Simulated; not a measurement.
# Structure of CsHgF₃

CsHgF₃, cubic, space group Pm3̄m (No. 221), a = 4.490 Å. This is the relaxed structure, by LDA.

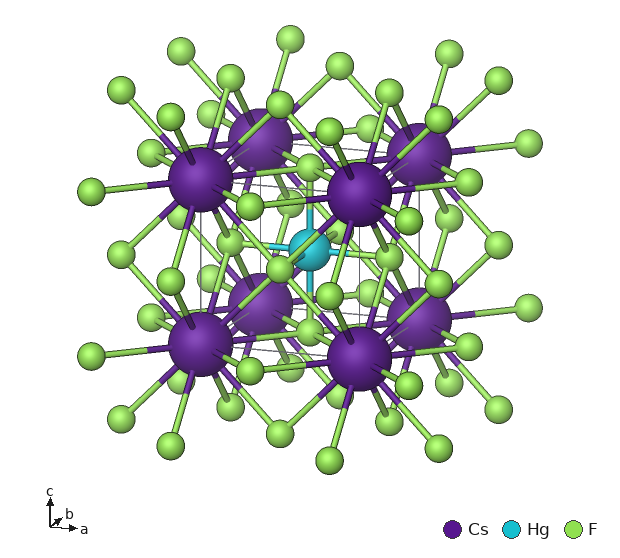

The frame is the conventional cell. Atoms beyond the cell are drawn where they complete the neighbours of those inside.

## Questions

1. How many F atoms surround each Cs, and how are they arranged?
2. By how many F atoms is Hg surrounded, and in which shape?

## Answers

1. Twelve F, at the corners of a regular cuboctahedron, 3.17 Å away.
2. Six F, at the corners of a regular octahedron, 2.24 Å away.

The run says nothing on whether this crystal structure is the stable one.

Measured cost: 4.8 s on 4 threads of Arm Neoverse V2, shared host (cell relaxation, LDA, CsHgF3, 5 atoms, k-mesh 6×6×6, cutoff 420 eV).
